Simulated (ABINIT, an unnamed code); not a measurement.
**A GW run on ZnCl2 (P4_2/nmc) in ABINIT, with inputs changed**

A base run on ZnCl2 (P4_2/nmc), then changed inputs.

Calculated with ABINIT 10.8.3; LDA and many-body steps on it, plane waves.

The database entry behind the starting cell has ideal inner coordinates that were not refined, so it need not match the best structure at ambient conditions.

### Step 1. The structure

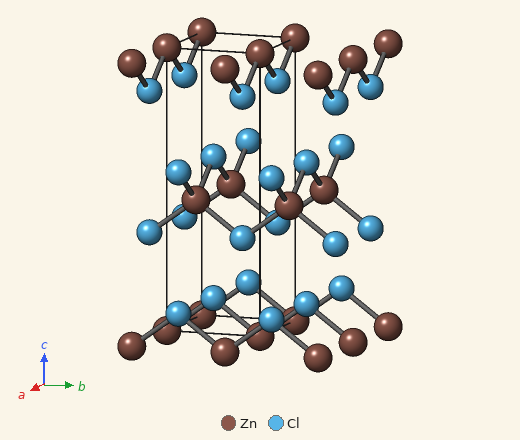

The cell as given, slightly off an axis (zinc brown, chlorine blue). 2×2×1 cells are drawn. Some periodic images of atoms are drawn too.

Coordinates:

```cif
data_structure
_symmetry_space_group_name_H-M 'P4_2/nmc:1'
_symmetry_Int_Tables_number 137
_cell_length_a 3.7000
_cell_length_b 3.7000
_cell_length_c 10.6700
_cell_angle_alpha 90.000
_cell_angle_beta 90.000
_cell_angle_gamma 90.000
_cell_volume 146.07
loop_
_atom_site_label
_atom_site_type_symbol
_atom_site_symmetry_multiplicity
_atom_site_Wyckoff_symbol
_atom_site_fract_x
_atom_site_fract_y
_atom_site_fract_z
_atom_site_occupancy
Zn1 Zn 2 a 0.00000 0.00000 0.00000 1
Cl1 Cl 4 d 0.00000 0.50000 0.12500 1
```

The cell and positions come from the Crystallography Open Database and are kept as given unless a step says otherwise.

### Step 2. Screening, 4×4×1 mesh, 211 bands, screening to 141.5 eV

This step: ABINIT 10.8.3; RPA screening on LDA, plane waves, norm-conserving pseudopotentials.

The RPA dielectric matrix is built and inverted for each q.

run.abi

```
acell 3*1.0 Angstrom
rprim 
  3.700000000000 0.000000000000 0.000000000000
  0.000000000000 3.700000000000 0.000000000000
  0.000000000000 0.000000000000 10.670000000000
ntypat 2
znucl 30 17
natom 6
typat 1 1 2 2 2 2
xred 
  0.000000000000 0.000000000000 0.000000000000
  0.500000000000 0.500000000000 0.500000000000
  0.000000000000 0.500000000000 0.125000000000
  0.000000000000 0.500000000000 0.625000000000
  0.500000000000 0.000000000000 0.375000000000
  0.500000000000 0.000000000000 0.875000000000
pp_dirpath "pseudos"
pseudos "Zn.upf, Cl.upf"
ecut 30
ngkpt 4 4 1
nshiftk 1
shiftk 0 0 0
kptopt 1
chksymbreak 0
istwfk *1
occopt 1
irdwfk 1
optdriver 3
nband 211
ecuteps 5.2
inclvkb 2
awtr 1
symchi 1
indata_prefix "in"
outdata_prefix "out"
tmpdata_prefix "tmp"
```

Command:

```console
> OMP_NUM_THREADS=1 mpirun -n 4 abinit run.abi > log
```

What it wrote:

```text
.Version 10.8.3 of ABINIT. v10.8.2 released Aug 2026.

 Symmetries : space group P4_2/n m c (#137); Bravais tP (primitive tetrag.)
[... echo of the input left out ...]
== DATASET  1 ==================================================================
-   mpi_nproc: 4, omp_nthreads: 1 (-1 if OMP is not activated)

--- !DatasetInfo
iteration_state: {dtset: 1, }
dimensions: {natom: 6, nkpt: 6, mband: 211, nsppol: 1, nspinor: 1, nspden: 1, mpw: 7785, }
cutoff_energies: {ecut:  30.0, pawecutdg:  -1.0, }
electrons: {nelect:   6.80000000E+01, charge:   0.00000000E+00, occopt:   1.00000000E+00, tsmear:   1.00000000E-02, }

 SCREENING: Calculation of the susceptibility and dielectric matrices

 Based on a program developped by R.W. Godby, V. Olevano, G. Onida, and L. Reining.
 Incorporated in ABINIT by V. Olevano, G.-M. Rignanese, and M. Torrent.
.Using double precision arithmetic ; gwpc =  8

[... cell and pseudopotentials left out ...]
--------------------------------------------------------------------------------

 ==== K-mesh for the wavefunctions ====
 Number of points in the irreducible wedge :     6
[... list of points left out ...]
 Together with 16 symmetry operations and time-reversal symmetry
 yields    16 points in the full Brillouin Zone.

 ==== Q-mesh for the screening function ====
 Number of points in the irreducible wedge :     6
[... list of points left out ...]
 Together with 16 symmetry operations and time-reversal symmetry
 yields    16 points in the full Brillouin Zone.

 setmesh: FFT mesh size selected  =    32x   32x   80
          total number of points  =        81920

 vcoul_init : cutoff-mode = AUXILIARY_FUNCTION
 q-points for optical limit:   1
     1)      0.000010    0.000020    0.000030

- screening: taking advantage of time-reversal symmetry
- Maximum band index for partially occupied states nbvw = 34
- Remaining bands to be divided among processors   nbcw = 177
- Number of bands treated by each node ~44

 Number of electrons calculated from density =   68.0000; Expected =   68.0000
 average of density, n =  0.068983
 r_s =    1.5126
 omega_plasma =   25.3354 [eV]

 calculating chi0 at frequencies [eV] :
  1    0.000000E+00    0.000000E+00
  2    0.000000E+00    2.533540E+01

--------------------------------------------------------------------------------
  q-point number  1        q = ( 0.000000, 0.000000, 0.000000) [r.l.u.]
--------------------------------------------------------------------------------
[... chi0 elements left out ...]
 For q-point:  0.000010 0.000020 0.000030
  dielectric constant =   3.2905
  dielectric constant without local fields =   3.8222

  Average fulfillment of the sum rule on Im[epsilon] for q-point    1 :     48.13  [%]
[... wings left out ...]
  q-point number  2        q = ( 0.250000, 0.000000, 0.000000) [r.l.u.]
--------------------------------------------------------------------------------
[... chi0 elements left out ...]
  Average fulfillment of the sum rule on Im[epsilon] for q-point    2 :     49.78  [%]

 [... 4 further q-points ...]
```

Run time: 12 min. Hardware: 4 MPI ranks of Intel Xeon Platinum 8259CL at 2.50GHz (Skylake/Cascade Lake), shared host; peak memory 3.1 GiB.

This step gave:

```yaml
eps_infinity_with_local_fields_on_this_mesh_along_the_program_s_q_direction: 3.291
the_same_without_local_fields: 3.822
plasma_frequency: 25.34 eV
plane_waves_in_the_screening_matrix: 545
```

Local fields lower ε∞ by 14 %. On a Γ-centred mesh this coarse the value itself is usually too large, while a short band sum pulls it down.

### Step 3. Base

The self-energy is evaluated for the states that the input lists, and the levels follow from it, in one-shot runs by the linearised quasiparticle equation.

This step: G0W0 on LDA, plane waves, norm-conserving pseudopotentials.

run.abi: that of step 2 with these lines changed.

```diff
@@ -27,8 +27,15 @@
 irdwfk 1
-optdriver 3
+optdriver 4
 nband 211
+gwcalctyp 0
+ecutsigx 30
+symsigma 1
+nkptgw 1
+kptgw 
+  0.0000000000 0.0000000000 0.0000000000
+bdgw 
+  33 36
 ecuteps 5.2
-inclvkb 2
-awtr 1
-symchi 1
+irdscr 1
+ppmodel 1
 indata_prefix "in"
```

What it wrote:

```text
.Version 10.8.3 of ABINIT. v10.8.2 released Aug 2026.

 Symmetries : space group P4_2/n m c (#137); Bravais tP (primitive tetrag.)
[... echo of the input left out ...]
== DATASET  1 ==================================================================
-   mpi_nproc: 4, omp_nthreads: 1 (-1 if OMP is not activated)

--- !DatasetInfo
iteration_state: {dtset: 1, }
dimensions: {natom: 6, nkpt: 6, mband: 211, nsppol: 1, nspinor: 1, nspden: 1, mpw: 7785, }
cutoff_energies: {ecut:  30.0, pawecutdg:  -1.0, }
electrons: {nelect:   6.80000000E+01, charge:   0.00000000E+00, occopt:   1.00000000E+00, tsmear:   1.00000000E-02, }

 SIGMA: Calculation of the GW corrections

 Based on a program developped by R.W. Godby, V. Olevano, G. Onida, and L. Reining.
 Incorporated in ABINIT by V. Olevano, G.-M. Rignanese, and M. Torrent.
.Using double precision arithmetic ; gwpc =  8

[... cell and pseudopotentials left out ...]
--------------------------------------------------------------------------------

 ==== K-mesh for the wavefunctions ====
 Number of points in the irreducible wedge :     6
[... list of points left out ...]
 Together with 16 symmetry operations and time-reversal symmetry
 yields    16 points in the full Brillouin Zone.

 ==== Q-mesh for screening function ====
 Number of points in the irreducible wedge :     6
[... list of points left out ...]
 Together with 16 symmetry operations and time-reversal symmetry
 yields    16 points in the full Brillouin Zone.

 vcoul_init : cutoff-mode = AUXILIARY_FUNCTION
 q-points for optical limit:   1
     1)      0.000010    0.000020    0.000030
 setmesh: FFT mesh size selected  =    36x   36x  100
          total number of points  =       129600

 Number of electrons calculated from density =   68.0000; Expected =   68.0000
 average of density, n =  0.068983
 r_s =    1.5126
 omega_plasma =   25.3354 [eV]

 === KS Band Gaps ===
  >>>> For spin  1
   Minimum direct gap =   3.5111 [eV], located at k-point      :   0.0000  0.0000  0.0000
   Fundamental gap    =   3.5111 [eV], Top of valence bands at :   0.0000  0.0000  0.0000
                                       Bottom of conduction at :   0.0000  0.0000  0.0000
 SIGMA fundamental parameters:
 PLASMON POLE MODEL  1
 number of plane-waves for SigmaX                 7785
 number of plane-waves for SigmaC and W            545
 number of plane-waves for wavefunctions          7785
 number of bands                                   211
 number of independent spin polarizations            1
 number of spinorial components                      1
 number of k-points in IBZ                           6
 number of q-points in IBZ                           6
 number of symmetry operations                      16
 number of k-points in BZ                           16
 number of q-points in BZ                           16
 number of frequencies for dSigma/dE                 9
 frequency step for dSigma/dE [eV]                0.25
 number of omega for Sigma on real axis              0
 max omega for Sigma on real axis  [eV]           0.00
 zcut for avoiding poles [eV]                     0.10

 EPSILON^-1 parameters (SCR file):
 dimension of the eps^-1 matrix on file            545
 dimension of the eps^-1 matrix used               545
 number of plane-waves for wavefunctions          7785
 number of bands                                   211
 number of q-points in IBZ                           6
 number of frequencies                               2
 number of real frequencies                          1
 number of imag frequencies                          1

 matrix elements of self-energy operator (all in [eV])

 Perturbative Calculation

--- !SelfEnergy_ee
iteration_state: {dtset: 1, }
kpoint     : [   0.000,    0.000,    0.000, ]
spin       : 1
KS_gap     :    3.511
QP_gap     :    6.204
Delta_QP_KS:    2.693
data: !SigmaeeData |
     Band     E0 <VxcDFT>   SigX SigC(E0)      Z dSigC/dE  Sig(E)    E-E0       E
       33  -0.041 -16.194 -20.787   2.777   0.795  -0.258 -17.638  -1.444  -1.484
       34  -0.041 -16.194 -20.787   2.777   0.795  -0.258 -17.638  -1.444  -1.484
       35   3.471 -11.669  -6.931  -3.241   0.835  -0.198 -10.419   1.250   4.720
       36   4.779 -13.616  -8.602  -3.304   0.823  -0.215 -12.209   1.407   6.186

== END DATASET(S) ==============================================================
================================================================================

 -outvars: echo values of variables after computation  --------
           etotal      0.0000000000E+00
            nband         211
             nkpt           6
          spgroup         137
 [... the other variables as echoed above ...]

 Calculation completed.
```

Run time: 52 s. Hardware: 4 MPI ranks; peak memory 2.6 GiB.

This step gave:

| Item | Value |
| --- | --- |
| G0W0 gap on the points computed | 6.204 eV |
| starting gap on the mesh | 3.511 eV |
| k of the valence top | 0, 0, 0 |
| k of the conduction bottom | 0, 0, 0 |
| Z at the valence top | 0.795 |
| Z at the conduction bottom | 0.835 |
| least direct G0W0 gap on the computed points | 6.204 eV |

The gap on the mesh goes from 3.51 eV to 6.20 eV, a correction of +2.69 eV.

### Step 4. Scissors in G

run.abi: that of step 3 with these lines changed.

```diff
@@ -40,2 +40,3 @@
 ppmodel 1
+mbpt_sciss 0.5 eV
 indata_prefix "in"
```

What it wrote:

```text
.Version 10.8.3 of ABINIT. v10.8.2 released Aug 2026.

 Symmetries : space group P4_2/n m c (#137); Bravais tP (primitive tetrag.)
[... echo of the input left out ...]
== DATASET  1 ==================================================================
-   mpi_nproc: 4, omp_nthreads: 1 (-1 if OMP is not activated)

--- !DatasetInfo
iteration_state: {dtset: 1, }
dimensions: {natom: 6, nkpt: 6, mband: 211, nsppol: 1, nspinor: 1, nspden: 1, mpw: 7785, }
cutoff_energies: {ecut:  30.0, pawecutdg:  -1.0, }
electrons: {nelect:   6.80000000E+01, charge:   0.00000000E+00, occopt:   1.00000000E+00, tsmear:   1.00000000E-02, }

 SIGMA: Calculation of the GW corrections

 Based on a program developped by R.W. Godby, V. Olevano, G. Onida, and L. Reining.
 Incorporated in ABINIT by V. Olevano, G.-M. Rignanese, and M. Torrent.
.Using double precision arithmetic ; gwpc =  8

[... cell and pseudopotentials left out ...]
--------------------------------------------------------------------------------

 ==== K-mesh for the wavefunctions ====
 Number of points in the irreducible wedge :     6
[... list of points left out ...]
 Together with 16 symmetry operations and time-reversal symmetry
 yields    16 points in the full Brillouin Zone.

 ==== Q-mesh for screening function ====
 Number of points in the irreducible wedge :     6
[... list of points left out ...]
 Together with 16 symmetry operations and time-reversal symmetry
 yields    16 points in the full Brillouin Zone.

 vcoul_init : cutoff-mode = AUXILIARY_FUNCTION
 q-points for optical limit:   1
     1)      0.000010    0.000020    0.000030
 setmesh: FFT mesh size selected  =    36x   36x  100
          total number of points  =       129600

 Number of electrons calculated from density =   68.0000; Expected =   68.0000
[...]
number of q-points in IBZ                           6
 number of symmetry operations                      16
 number of k-points in BZ                           16
 number of q-points in BZ                           16
 number of frequencies for dSigma/dE                 9
 frequency step for dSigma/dE [eV]                0.25
 number of omega for Sigma on real axis              0
 max omega for Sigma on real axis  [eV]           0.00
 zcut for avoiding poles [eV]                     0.10
 scissor energy [eV]                              0.50

 EPSILON^-1 parameters (SCR file):
 dimension of the eps^-1 matrix on file            545
 dimension of the eps^-1 matrix used               545
 number of plane-waves for wavefunctions          7785
 number of bands                                   211
 number of q-points in IBZ                           6
 number of frequencies                               2
 number of real frequencies                          1
 number of imag frequencies                          1

 matrix elements of self-energy operator (all in [eV])

 Perturbative Calculation

--- !SelfEnergy_ee
iteration_state: {dtset: 1, }
kpoint     : [   0.000,    0.000,    0.000, ]
spin       : 1
KS_gap     :    3.511
QP_gap     :    6.256
Delta_QP_KS:    2.745
data: !SigmaeeData |
     Band     E0 <VxcDFT>   SigX SigC(E0)      Z dSigC/dE  Sig(E)    E-E0       E
       33  -0.041 -16.194 -20.787   2.801   0.796  -0.256 -17.620  -1.426  -1.466
       34  -0.041 -16.194 -20.787   2.801   0.796  -0.256 -17.620  -1.426  -1.466
       35   3.471 -11.669  -6.931  -3.258   0.835  -0.197 -10.350   1.319   4.790
       36   4.779 -13.616  -8.602  -3.324   0.824  -0.214 -12.136   1.480   6.260

== END DATASET(S) ==============================================================
================================================================================

 -outvars: echo values of variables after computation  --------
           etotal      0.0000000000E+00
            nband         211
             nkpt           6
          spgroup         137
 [... the other variables as echoed above ...]

 Calculation completed.
```

Wall time 49 s (4 MPI ranks); peak memory 2.6 GiB; 3.3 min of CPU time.

This step gave:

```yaml
g0w0_gap_on_the_points_computed: 6.256 eV
starting_gap_on_the_mesh: 3.511 eV
k_of_the_valence_top: 0, 0, 0
k_of_the_conduction_bottom: 0, 0, 0
z_at_the_valence_top: 0.796
z_at_the_conduction_bottom: 0.835
least_direct_g0w0_gap_on_the_computed_points: 6.256 eV
```

### Step 5. Exchange cutoff of one hartree

run.abi: that of step 4 with these lines changed.

```diff
@@ -30,3 +30,3 @@
 gwcalctyp 0
-ecutsigx 30
+ecutsigx 1
 symsigma 1
@@ -40,3 +40,2 @@
 ppmodel 1
-mbpt_sciss 0.5 eV
 indata_prefix "in"
```

What it wrote:

```text
.Version 10.8.3 of ABINIT. v10.8.2 released Aug 2026.

 Symmetries : space group P4_2/n m c (#137); Bravais tP (primitive tetrag.)
[... echo of the input left out ...]
== DATASET  1 ==================================================================
-   mpi_nproc: 4, omp_nthreads: 1 (-1 if OMP is not activated)

--- !DatasetInfo
iteration_state: {dtset: 1, }
dimensions: {natom: 6, nkpt: 6, mband: 211, nsppol: 1, nspinor: 1, nspden: 1, mpw: 7785, }
cutoff_energies: {ecut:  30.0, pawecutdg:  -1.0, }
electrons: {nelect:   6.80000000E+01, charge:   0.00000000E+00, occopt:   1.00000000E+00, tsmear:   1.00000000E-02, }

 SIGMA: Calculation of the GW corrections

 Based on a program developped by R.W. Godby, V. Olevano, G. Onida, and L. Reining.
 Incorporated in ABINIT by V. Olevano, G.-M. Rignanese, and M. Torrent.
.Using double precision arithmetic ; gwpc =  8

[... cell and pseudopotentials left out ...]
--------------------------------------------------------------------------------

 ==== K-mesh for the wavefunctions ====
 Number of points in the irreducible wedge :     6
[... list of points left out ...]
 Together with 16 symmetry operations and time-reversal symmetry
 yields    16 points in the full Brillouin Zone.

 ==== Q-mesh for screening function ====
 Number of points in the irreducible wedge :     6
[... list of points left out ...]
 Together with 16 symmetry operations and time-reversal symmetry
 yields    16 points in the full Brillouin Zone.

 vcoul_init : cutoff-mode = AUXILIARY_FUNCTION
 q-points for optical limit:   1
     1)      0.000010    0.000020    0.000030
 setmesh: FFT mesh size selected  =    24x   24x   60
          total number of points  =        34560

 Number of electrons calculated from density =   68.0000; Expected =   68.0000
[...]
number of k-points in IBZ                           6
 number of q-points in IBZ                           6
 number of symmetry operations                      16
 number of k-points in BZ                           16
 number of q-points in BZ                           16
 number of frequencies for dSigma/dE                 9
 frequency step for dSigma/dE [eV]                0.25
 number of omega for Sigma on real axis              0
 max omega for Sigma on real axis  [eV]           0.00
 zcut for avoiding poles [eV]                     0.10

 EPSILON^-1 parameters (SCR file):
 dimension of the eps^-1 matrix on file            545
 dimension of the eps^-1 matrix used                49
 number of plane-waves for wavefunctions          7785
 number of bands                                   211
 number of q-points in IBZ                           6
 number of frequencies                               2
 number of real frequencies                          1
 number of imag frequencies                          1

 matrix elements of self-energy operator (all in [eV])

 Perturbative Calculation

--- !SelfEnergy_ee
iteration_state: {dtset: 1, }
kpoint     : [   0.000,    0.000,    0.000, ]
spin       : 1
KS_gap     :    3.511
QP_gap     :    4.506
Delta_QP_KS:    0.995
data: !SigmaeeData |
     Band     E0 <VxcDFT>   SigX SigC(E0)      Z dSigC/dE  Sig(E)    E-E0       E
       33  -0.041 -16.194 -15.285   2.870   0.828  -0.207 -13.064   3.130   3.090
       34  -0.041 -16.194 -15.285   2.870   0.828  -0.207 -13.064   3.130   3.090
       35   3.471 -11.669  -3.690  -3.128   0.851  -0.176  -7.543   4.125   7.596
       36   4.779 -13.616  -4.494  -3.044   0.844  -0.185  -8.487   5.129   9.908

== END DATASET(S) ==============================================================
================================================================================

 -outvars: echo values of variables after computation  --------
           etotal      0.0000000000E+00
            nband         211
             nkpt           6
          spgroup         137
 [... the other variables as echoed above ...]

 Calculation completed.
```

Elapsed: 10 s, on 4 MPI ranks; peak memory 1 GiB.

The run ended normally, though the input holds a fault or crude settings.

The fault put into this input: exchange cutoff of one hartree. It printed a gap of 4.51 eV, an artefact of the input.

### Step 6. The runs together

Times are wall times on 4 MPI ranks of Intel Xeon Platinum 8259CL at 2.50GHz (Skylake/Cascade Lake), shared host. The host was busy with other work, so they are no guide to cost. A run's time includes the screening step that it read.

```
          run   mesh  bands  screening cutoff (eV)  DFT gap (eV)  gap on the mesh (eV)  direct (eV)  ε∞ used    time
         base  4×4×1    211                  141.5         3.511                 6.204        6.204     3.29  13 min
scissors in G  4×4×1    211                  141.5         3.511                 6.256        6.256     3.29  13 min
```

### Step 7. Summary of results

```yaml
base: 6.204 eV
scissors_in_g: 6.256 eV
known_limits: not at the basis limit; d shell near the gap, gap tends to lie low; coarse k mesh
```

Scissors in G: +0.052 eV against base (keys changed: mbpt_sciss). Bands and cutoff are finite, so the gap is not at the basis limit. The miss can reach some tenths of an eV and take either sign; the mesh is an error of its own. In the G0W0 runs levels were corrected at 1 k point alone, so a gap called «on the mesh» is the least over those, and an edge elsewhere would be missed. The 4×4×1 mesh is coarse for this cell, which bears on the long-range parts of exchange and screening. A d shell, filled or nearly so, lies near the gap. One-shot GW converges very slowly in bands there, not always from below, and on a semilocal start the gap tends to come out low; starts rich in exact exchange can overshoot instead.

[Paths, hosts, dates, memory and timing lines, banners, echoed tables and standing remarks are left out of the program output.]

[Logs are printed without paths, hosts, clocks, repeated set-up lines and the standing remarks that a program may print on its own settings, such as how far it seeks lower states.]

[Runs of the session that timed out or met a known fault of the program may be left out.]

[Hosts, paths, dates, database ids (printed as entryN), source tags and the programs' standing remarks are cut or masked in the printed files.]

[G0W0 gaps are taken among the corrected bands and points alone; a level outside them can change the order at an edge.]

[Where the unnamed code stands beside ABINIT at settings called matched, ABINIT's density can come from a denser mesh and the files from another edition; pairs whose starting gaps differed by over 0.03 eV were left out, so agreement reads better than it is.]
